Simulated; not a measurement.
# AlF2 (quartet): one geometry, many settings at a displaced geometry (v1)

Aim: run AlF2 (quartet) at one geometry under a spread of methods and options, and see what each costs and gives.

Program: an electronic-structure code, Gaussian basis. Level of theory: the settings change from run to run. These are calculated values, not measurements.

43 further runs of the same task are left out: 16 for a known fault of the program, 17 that didn't finish, 10 set aside as unsound or not needed.

## Step 1: The geometry

The geometry is a PBE0/def2-TZVP stationary point (not a proven minimum) with its atoms shifted at random (size 0.040 Å).

3 atoms, charge 0, spin multiplicity 4.

Atoms are counted from 1 here; the program's logs count them from 0.

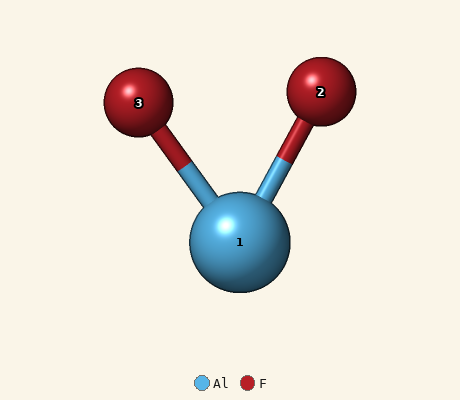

The structure; aluminium blue, fluorine red; atoms are numbered from 1 in the order of the file.

## Step 2: CASCI(5,5)/STO-3G

Contents of in.yaml:

```yaml
crystal:
  periodic: [false, false, false]
  atoms:
    - {symbol: Al, position_ang: [-0.013537, -0.896832, 0.018422]}
    - {symbol: F, position_ang: [-0.014370, 0.607804, -0.976958]}
    - {symbol: F, position_ang: [0.033594, 0.665877, 0.950795]}
basis:
  gaussian: {orbitals: STO-3G}
magnetization: {spin_polarized: false, initial_magnetization: 3}
correlation: {active_space: {window: {electrons: 5, orbitals: 5}, fixed_orbitals: true, states: [{multiplicity: 4, weights: [0.5, 1]}], root: 0}}
```

The run is started by

```
> dft run in.yaml --threads 1 --pin off --events-out ev --progress --plain --max-ram 2393MiB
```

Log:

```text
Functional definition: HF
  name "HF"
  cite "Fock, Z. Phys. 61, 126 (1930) doi:10.1007/BF01340294"
  parent pbe
  exchange = exact_x
  correlation = 0
333 factors; integrals over basis functions are off by at most 3.3e-8 eV
mean field evaluation 1: about -11832.4807 eV, gradient 8.8e0 eV
mean field evaluation 2: about -11832.5545 eV, gradient 8.8e0 eV
mean field evaluation 4: about -11833.3142 eV, gradient 6.3e-1 eV
mean field evaluation 8: about -11833.3493 eV, gradient 3.3e-1 eV
mean field evaluation 16: about -11833.4263 eV, gradient 2.1e-3 eV
mean field evaluation 32: about -11827.5384 eV, gradient 2.3e1 eV
mean field evaluation 64: about -11831.5983 eV, gradient 6.9e0 eV
mean field -11833.42425459 eV, -434.8703203730 hartree, gradient 1.8e-6 eV, S^2 3.750000; 9 other end points of the search recorded, 0 dependent functions left out
reference -11833.42425459 eV, -434.8703203730 hartree; 17, 14 occupied and 2, 5 virtual orbitals, 333 factors
state -11833.42612748 eV, -434.8703892005 hartree
state -11831.07619544 eV, -434.7840307909 hartree
Total energy: -11833.42612748 eV, -434.8703892005 hartree
```

It took 0.27 s on 1 thread of Arm Neoverse V2, shared host.

From the report: 12 determinants; active occupations (of the averaged states) 2.00, 1.00, 1.00, 0.67, 0.33.

## Step 3: CASSCF(5,7)/cc-pVDZ

Contents of in.yaml:

```yaml
crystal:
  periodic: [false, false, false]
  atoms:
    - {symbol: Al, position_ang: [-0.013537, -0.896832, 0.018422]}
    - {symbol: F, position_ang: [-0.014370, 0.607804, -0.976958]}
    - {symbol: F, position_ang: [0.033594, 0.665877, 0.950795]}
basis:
  gaussian: {orbitals: cc-pVDZ, point_charges: [{charge: 1.00, position_ang: [4.678, 0.109, -0.621]}]}
magnetization: {spin_polarized: false, initial_magnetization: 3}
correlation: {active_space: {window: {electrons: 5, orbitals: 7}, states: [{multiplicity: 4, weights: [1, 1]}, {multiplicity: 6, weights: [1]}]}}
```

Same command.

Log:

```text
Functional definition: HF
  name "HF"
  cite "Fock, Z. Phys. 61, 126 (1930) doi:10.1007/BF01340294"
  parent pbe
  exchange = exact_x
  correlation = 0
819 factors; integrals over basis functions are off by at most 1.3e-7 eV
mean field evaluation 1: about -11989.8338 eV, gradient 1.5e1 eV
mean field evaluation 2: about -11989.9118 eV, gradient 1.5e1 eV
mean field evaluation 4: about -11991.1286 eV, gradient 1.8e0 eV
mean field evaluation 8: about -11991.1649 eV, gradient 1.2e0 eV
mean field evaluation 16: about -11991.4292 eV, gradient 5.3e-2 eV
mean field evaluation 32: about -11991.3317 eV, gradient 2.1e0 eV
mean field evaluation 64: about -11991.2839 eV, gradient 1.1e0 eV
mean field -11991.42921471 eV, -440.6768955578 hartree, gradient 1.4e-6 eV, S^2 3.750000; 7 other end points of the search recorded, 0 dependent functions left out
reference -11991.42921471 eV, -440.6768955578 hartree; 17, 14 occupied and 29, 32 virtual orbitals, 819 factors
state -11991.93989084 eV, -440.6956625597 hartree
state -11990.58651394 eV, -440.6459268760 hartree
state -11983.31053951 eV, -440.3785397475 hartree
Total energy: -11988.61231477 eV, -440.5733763944 hartree
```

Run time: 6 s. Hardware: 1 thread of Arm Neoverse V2, shared host.

From the report: 245 determinants; active occupations (of the averaged states) 1.64, 1.00, 1.00, 0.67, 0.67, 0.02, 0.00.

## Step 4: HF/STO-3G

Contents of in.yaml:

```yaml
crystal:
  periodic: [false, false, false]
  atoms:
    - {symbol: Al, position_ang: [-0.013537, -0.896832, 0.018422]}
    - {symbol: F, position_ang: [-0.014370, 0.607804, -0.976958]}
    - {symbol: F, position_ang: [0.033594, 0.665877, 0.950795]}
basis:
  gaussian: {orbitals: STO-3G}
magnetization: {spin_polarized: false, initial_magnetization: 3}
hamiltonian: {xc: hf, pseudopotentials: {relativity: none}}
output: {orbitals: {seedname: orbitals}}
```

Launched as before.

Log:

```text
Functional definition: HF
  name "HF"
  cite "Fock, Z. Phys. 61, 126 (1930) doi:10.1007/BF01340294"
  parent pbe
  exchange = exact_x
  correlation = 0
238 factors; integrals over basis functions are off by at most 1.9e-5 eV
mean field evaluation 1: about -11832.4816 eV, gradient 8.8e0 eV
mean field evaluation 2: about -11832.5543 eV, gradient 8.8e0 eV
mean field evaluation 4: about -11833.3139 eV, gradient 6.3e-1 eV
mean field evaluation 8: about -11833.3491 eV, gradient 3.3e-1 eV
mean field evaluation 16: about -11833.4261 eV, gradient 2.1e-3 eV
mean field evaluation 32: about -11832.1409 eV, gradient 2.9e0 eV
mean field evaluation 64: about -11833.0824 eV, gradient 2.5e0 eV
mean field evaluation 96: about -11833.2556 eV, gradient 4.7e-1 eV
mean field -11833.42408201 eV, -434.8703140310 hartree, gradient 2.0e-5 eV, S^2 3.750000; 3 other end points of the search recorded, 0 dependent functions left out
reference -11833.42408201 eV, -434.8703140310 hartree; 17, 14 occupied and 2, 5 virtual orbitals, 238 factors
Total energy: -11833.42408201 eV, -434.8703140310 hartree
```

It took 0.18 s on 1 thread of Arm Neoverse V2, shared host.

## Step 5: HF/cc-pVDZ

Contents of in.yaml:

```yaml
crystal:
  periodic: [false, false, false]
  atoms:
    - {symbol: Al, position_ang: [-0.013537, -0.896832, 0.018422]}
    - {symbol: F, position_ang: [-0.014370, 0.607804, -0.976958]}
    - {symbol: F, position_ang: [0.033594, 0.665877, 0.950795]}
basis:
  gaussian: {orbitals: cc-pVDZ}
magnetization: {spin_polarized: true, initial_magnetization: 3}
hamiltonian: {xc: hf}
output: {forces: true, orbitals: {seedname: orbitals}}
```

Same command.

Log, cut to the lines that bear on the results:

```text
Functional definition: HF
  name "HF"
  cite "Fock, Z. Phys. 61, 126 (1930) doi:10.1007/BF01340294"
  parent pbe
[...]
443 factors; integrals over basis functions are off by at most 5.4e-4 eV
[...]
mean field -11991.45986887 eV, -440.6780220777 hartree, gradient 2.8e-5 eV, S^2 3.766182; 2 other end points of the search recorded, 0 dependent functions left out
[...]
reference -11991.45986887 eV, -440.6780220777 hartree; 17, 14 occupied and 29, 32 virtual orbitals, 443 factors
Total energy: -11991.45986887 eV, -440.6780220777 hartree
Atom 0 at    -0.013537    -0.896832     0.018422 Å, force    -0.059665    -1.161381    -1.702242 eV/Å
Atom 1 at    -0.014370     0.607804    -0.976958 Å, force    -0.014015    -0.819706    -0.050462 eV/Å
Atom 2 at     0.033594     0.665877     0.950795 Å, force     0.073681     1.981087     1.752704 eV/Å
Dipole moment:     0.003169    -0.345116     0.350282 e Å
```

Run time: 1.4 s. Hardware: 1 thread of Arm Neoverse V2, shared host.

From the report: ⟨S²⟩ of the determinant 3.766 (pure quartet: 3.75).

## Step 6: MP2 on UHF/6-31G*

Edit in.yaml of step 5 so:

```diff
@@ -7,5 +7,5 @@
 basis:
-  gaussian: {orbitals: cc-pVDZ}
+  gaussian: {orbitals: "6-31G*"}
 magnetization: {spin_polarized: true, initial_magnetization: 3}
-hamiltonian: {xc: hf}
-output: {forces: true, orbitals: {seedname: orbitals}}
+correlation: {method: mp2, electrons: valence}
+accuracy: high
```

Launched as before.

Log, cut to the lines that bear on the results:

```text
Functional definition: HF
  name "HF"
  cite "Fock, Z. Phys. 61, 126 (1930) doi:10.1007/BF01340294"
  parent pbe
[...]
928 factors; integrals over basis functions are off by at most 2.7e-9 eV
[...]
mean field -11990.76536445 eV, -440.6524995109 hartree, gradient 2.3e-8 eV, S^2 3.765886; 16 other end points of the search recorded, 0 dependent functions left out
7 core orbitals not correlated: weight in the atoms' cores, before any rotation towards them, 1.000 or more for the frozen orbitals, at most 0.000 for the correlated occupied ones
reference -11990.76536445 eV, -440.6524995109 hartree; 10, 7 occupied and 32, 35 virtual orbitals, 928 factors
second order -9.56947961 eV of doubles, -0.00000000 eV of singles
Total energy: -12000.33484406 eV, -441.0041714001 hartree
```

Wall time 3 s (1 thread of Arm Neoverse V2, shared host).

From the report: ⟨S²⟩ of the determinant 3.766 (pure quartet: 3.75).

## Step 7: CCSDT on UHF/STO-3G

Edit in.yaml of step 6 so:

```diff
@@ -7,5 +7,6 @@
 basis:
-  gaussian: {orbitals: "6-31G*"}
+  gaussian: {orbitals: STO-3G}
 magnetization: {spin_polarized: true, initial_magnetization: 3}
-correlation: {method: mp2, electrons: valence}
-accuracy: high
+correlation: {method: ccsdt, electrons: outside_noble_gas}
+scf: {lower_state_search: light}
+output: {forces: true}
```

The command is unchanged.

Log, cut to the lines that bear on the results:

```text
Functional definition: HF
  name "HF"
  cite "Fock, Z. Phys. 61, 126 (1930) doi:10.1007/BF01340294"
  parent pbe
[...]
333 factors; integrals over basis functions are off by at most 3.3e-8 eV
[...]
mean field -11833.56311247 eV, -434.8754233062 hartree, gradient 3.5e-6 eV, S^2 3.774800; 12 other end points of the search recorded, 0 dependent functions left out
determinant -11833.56311247 eV, -434.8754233062 hartree, with singles and doubles -11835.06039131 eV, -434.9304472885 hartree
determinant -11832.35694657 eV, -434.8310975269 hartree, with singles and doubles -11833.33877847 eV, -434.8671791836 hartree
determinant -11832.24055910 eV, -434.8268203664 hartree, with singles and doubles -11833.24669985 eV, -434.8637953567 hartree
determinant -11831.79294211 eV, -434.8103707453 hartree, with singles and doubles -11832.98372386 eV, -434.8541311675 hartree
[...]
determinant -11830.07511715 eV, -434.7472418425 hartree, with singles and doubles -11832.17335975 eV, -434.8243508355 hartree
7 core orbitals not correlated: weight in the atoms' cores, before any rotation towards them, 1.000 or more for the frozen orbitals, at most 0.000 for the correlated occupied ones
reference -11833.56311247 eV, -434.8754233062 hartree; 10, 7 occupied and 2, 5 virtual orbitals, 333 factors
second order -0.86431118 eV of doubles, -0.00000000 eV of singles
cycle   1  -1.05767979 eV  change   -2.6e-1 eV  update   7.0e-2
[...]
cycle  30  -1.64843037 eV  change   -5.1e-8 eV  update   1.7e-7
WARN: these amplitudes may be one of several solutions (largest doubles amplitude 0.13, level shift 1.97 eV)
[...]
Total energy: -11835.21154285 eV, -434.9360020051 hartree
Atom 0 at    -0.013537    -0.896832     0.018422 Å, force     0.007354     0.344339     0.081257 eV/Å
Atom 1 at    -0.014370     0.607804    -0.976958 Å, force     0.011877    -0.084391     0.540467 eV/Å
Atom 2 at     0.033594     0.665877     0.950795 Å, force    -0.019231    -0.259948    -0.621724 eV/Å
Dipole moment:    -0.004500    -0.309912     0.013633 e Å
```

Wall time 2.1 s (1 thread of Arm Neoverse V2, shared host).

From the report: ⟨S²⟩ of the determinant 3.775 (pure quartet: 3.75); correlation -1.6484 eV; T1 0.035; largest double amplitude 0.13. The report flags that the cluster equations may have other roots.

## Step 8: HF/6-31G*

Edit in.yaml of step 7 so:

```diff
@@ -7,6 +7,6 @@
 basis:
-  gaussian: {orbitals: STO-3G}
+  gaussian: {orbitals: "6-31G*"}
 magnetization: {spin_polarized: true, initial_magnetization: 3}
-correlation: {method: ccsdt, electrons: outside_noble_gas}
+hamiltonian: {xc: hf}
 scf: {lower_state_search: light}
-output: {forces: true}
+output: {forces: true, orbitals: {seedname: orbitals}}
```

Same command.

Log, cut to the lines that bear on the results:

```text
Functional definition: HF
  name "HF"
  cite "Fock, Z. Phys. 61, 126 (1930) doi:10.1007/BF01340294"
  parent pbe
[...]
416 factors; integrals over basis functions are off by at most 9.3e-4 eV
[...]
mean field -11990.76517381 eV, -440.6524925051 hartree, gradient 3.3e-5 eV, S^2 3.765886; 2 other end points of the search recorded, 0 dependent functions left out
[...]
reference -11990.76517381 eV, -440.6524925051 hartree; 17, 14 occupied and 32, 35 virtual orbitals, 416 factors
Total energy: -11990.76517381 eV, -440.6524925051 hartree
Atom 0 at    -0.013537    -0.896832     0.018422 Å, force    -0.042639    -0.037816    -1.722550 eV/Å
Atom 1 at    -0.014370     0.607804    -0.976958 Å, force    -0.009368    -1.363395     0.487257 eV/Å
Atom 2 at     0.033594     0.665877     0.950795 Å, force     0.052007     1.401212     1.235293 eV/Å
Dipole moment:     0.003120    -0.353004     0.353336 e Å
```

It took 1.3 s on 1 thread of Arm Neoverse V2, shared host.

From the report: ⟨S²⟩ of the determinant 3.766 (pure quartet: 3.75).

## Step 9: BCCD(T) on ROHF/6-31G

Contents of in.yaml:

```yaml
crystal:
  periodic: [false, false, false]
  atoms:
    - {symbol: Al, position_ang: [-0.013537, -0.896832, 0.018422]}
    - {symbol: F, position_ang: [-0.014370, 0.607804, -0.976958]}
    - {symbol: F, position_ang: [0.033594, 0.665877, 0.950795]}
basis:
  gaussian: {orbitals: 6-31G}
magnetization: {spin_polarized: false, initial_magnetization: 3}
correlation: {method: bccd_t, electrons: outside_noble_gas, diis_vectors: 12}
accuracy: high
scf: {omitted_lower_state_checks: [cluster_reference]}
```

Same command.

Log, cut to the lines that bear on the results:

```text
Functional definition: HF
  name "HF"
  cite "Fock, Z. Phys. 61, 126 (1930) doi:10.1007/BF01340294"
  parent pbe
[...]
615 factors; integrals over basis functions are off by at most 3.2e-9 eV
[...]
mean field -11989.36396277 eV, -440.6009989489 hartree, gradient 4.0e-8 eV, S^2 3.750000; 14 other end points of the search recorded, 0 dependent functions left out
7 core orbitals not correlated: weight in the atoms' cores, before any rotation towards them, 1.000 or more for the frozen orbitals, at most 0.000 for the correlated occupied ones
reference -11989.36396277 eV, -440.6009989489 hartree; 10, 7 occupied and 14, 17 virtual orbitals, 615 factors
second order -6.43844816 eV of doubles, -0.08258485 eV of singles
cycle   1  -6.47086607 eV  change    5.3e-2 eV  update   1.2e-1
[...]
cycle  33  -7.12620192 eV  change  -4.6e-10 eV  update   1.7e-9
perturbative correction -0.14544810 eV, -0.0053451189 hartree
Total energy: -11996.63561278 eV, -440.8682271580 hartree
Checks for a lower state left out: cluster_reference
```

Run time: 2.4 s. Hardware: 1 thread of Arm Neoverse V2, shared host.

From the report: correlation -7.2717 eV; largest double amplitude 0.07.

## Step 10: BCCD(T) on ROHF/cc-pVDZ

Contents of in.yaml:

```yaml
crystal:
  periodic: [false, false, false]
  atoms:
    - {symbol: Al, position_ang: [-0.013537, -0.896832, 0.018422]}
    - {symbol: F, position_ang: [-0.014370, 0.607804, -0.976958]}
    - {symbol: F, position_ang: [0.033594, 0.665877, 0.950795]}
basis:
  gaussian: {orbitals: cc-pVDZ}
magnetization: {spin_polarized: false, initial_magnetization: 3}
correlation: {method: bccd_t, electrons: outside_noble_gas, diis_vectors: 1}
```

Same command.

Log, cut to the lines that bear on the results:

```text
Functional definition: HF
  name "HF"
  cite "Fock, Z. Phys. 61, 126 (1930) doi:10.1007/BF01340294"
  parent pbe
[...]
443 factors; integrals over basis functions are off by at most 5.4e-4 eV
[...]
mean field -11991.23405663 eV, -440.6697236309 hartree, gradient 8.7e-7 eV, S^2 3.750000; 26 other end points of the search recorded, 0 dependent functions left out
[...]
determinant -11991.23405663 eV, -440.6697236309 hartree, with singles and doubles -12002.39442225 eV, -441.0798595026 hartree
determinant -11991.16165184 eV, -440.6670628040 hartree, with singles and doubles -12002.38956294 eV, -441.0796809264 hartree
determinant -11990.98111144 eV, -440.6604280666 hartree, with singles and doubles -12002.45904950 eV, -441.0822345104 hartree
determinant -11990.29297399 eV, -440.6351394816 hartree, with singles and doubles -12001.43040913 eV, -441.0444326739 hartree
[...]
determinant -11991.23405663 eV, -440.6697236309 hartree, with singles and doubles -12002.43454801 eV, -441.0813340970 hartree
determinant -11991.16165184 eV, -440.6670628040 hartree, with singles and doubles -12002.43129340 eV, -441.0812144921 hartree
determinant -11990.98111144 eV, -440.6604280666 hartree, with singles and doubles -12002.46030230 eV, -441.0822805497 hartree
7 core orbitals not correlated: weight in the atoms' cores, before any rotation towards them, 1.000 or more for the frozen orbitals, at most 0.000 for the correlated occupied ones
reference -11990.98111144 eV, -440.6604280666 hartree; 10, 7 occupied and 29, 32 virtual orbitals, 443 factors
second order -11.16678597 eV of doubles, -0.25488218 eV of singles
cycle   1  -11.46445270 eV  change    1.5e-2 eV  update   7.7e-3
[...]
cycle  17  -11.45964271 eV  change    6.9e-7 eV  update   6.1e-6
perturbative correction -0.24940130 eV, -0.0091653286 hartree
WARN: these amplitudes may be one of several solutions (largest doubles amplitude 0.05, level shift 7.98 eV)
Total energy: -12002.69015544 eV, -441.0907274970 hartree
```

It took 19 s on 1 thread of Arm Neoverse V2, shared host.

From the report: correlation -11.7090 eV; largest double amplitude 0.05. The report flags that the cluster equations may have other roots.

## Step 11: The runs in one table

 † marks a result that the program doubts.

```
                                                              level         correlated  functions  energy (eV)    time
                      CASCI(5,5)/STO-3G (lowest root of an average)                            19  -11833.4261  0.27 s
CASSCF(5,7)/cc-pVDZ (mean of several states, beside a point charge)                            46  -11988.6123     6 s
                                                          HF/STO-3G                            19  -11833.4241  0.18 s
                                                         HF/cc-pVDZ                            46  -11991.4599   1.4 s
                                                  MP2 on UHF/6-31G*            valence         49  -12000.3348     3 s
                                              CCSDT on UHF/STO-3G †  outside noble gas         19  -11835.2115   2.1 s
                                                          HF/6-31G*                            49  -11990.7652   1.3 s
                                              BCCD(T) on ROHF/6-31G  outside noble gas         31  -11996.6356   2.4 s
                                          BCCD(T) on ROHF/cc-pVDZ †  outside noble gas         46  -12002.6902    19 s
```

## Step 12: Results

| quantity | value |
| --- | --- |
| runs | 9 |
| quickest | HF/STO-3G, 0.18 s |
| slowest | BCCD(T) on ROHF/cc-pVDZ †, 19 s |

**Reading.** Total energies in different bases, with other cores or another treatment of relativity can't be set against each other. BCCD(T) on ROHF/cc-pVDZ † took 103 times as long as HF/STO-3G; the jobs differ in more than the method.
